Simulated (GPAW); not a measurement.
MgTe (P6_3mc): refractive index against wavelength

The refractive index of MgTe (P6_3mc) along x below the direct gap (2.33 eV on the mesh) is read from one computed spectrum, n = √(Re ε). x, y and z are the Cartesian axes of the input cell.

Cell: a, b, c = 4.520, 4.520, 7.330 Å (primitive vectors), 4 atoms.

Method: GPAW 26.7.0, LDA, RPA, k-mesh 12×12×6, local fields up to 30 eV, Lorentzian half width 0.2 eV.

Launch of the response step: `OMP_NUM_THREADS=1 python df.py`. The run took 14.4 min, its band step included, on 1 thread of Arm Neoverse V1, with other jobs on the host.

```
wavelength (nm)  photon energy E (eV)       n
           3000                 0.413  2.2909
           2000                 0.620  2.2991
           1550                 0.800  2.3093
           1310                 0.946  2.3196
           1064                 1.165  2.3391
            850                 1.459       ?
```

In the single-oscillator model n² − 1 = E₀E_d/(E₀² − E²), so 1/(n² − 1) = E₀/E_d − E²/(E₀E_d) is linear in E².

Working, on the rows shown:

| x = E² (eV²) | y = 1/(n² − 1) |
| --- | --- |
| 0.170801 | 0.235393 |
| 0.384302 | 0.233325 |
| 0.639837 | 0.230794 |
| 0.895757 | 0.228282 |
| 1.35784 | 0.223644 |

Means: x̄ = 0.68971, ȳ = 0.23029. Σ(x − x̄)(y − ȳ) = -0.008454, Σ(x − x̄)² = 0.8539. Slope = -0.008454 / 0.8539 = -0.009901; intercept = ȳ − slope · x̄ = 0.23712. Turned back into n, the line misses the rows shown by at most 0.00014.

What does the fit predict for the withheld row, and how well does it do?

At x = 2.1276 the line gives y = 0.21605, that is 2.3725. The run gave 2.3736, so the extrapolation is off by 0.0011, 1.4 % of the range in the table.

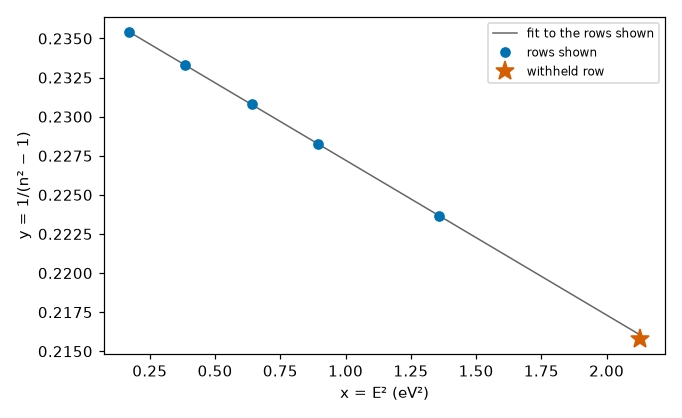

Refitted with all rows, the slope is -0.01002 and the intercept 0.23718. These give E₀ = √(intercept/−slope) = 4.87 eV and E_d = E₀/intercept = 20.5 eV; E₀ is 2.1 times the direct gap. The electronic limit at long wavelengths, without lattice vibrations, is n = √(1 + 1/intercept) = 2.284. Excitons are left out; LDA gaps are as a rule too small. The values come from a sum over the points of one k-mesh and carry its error, which grows as the direct gap shrinks. Spin-orbit coupling is left out.

[Logs are printed without paths, hosts, clocks, repeated set-up lines and the standing remarks that a program may print on its own settings, such as how far it seeks lower states.]
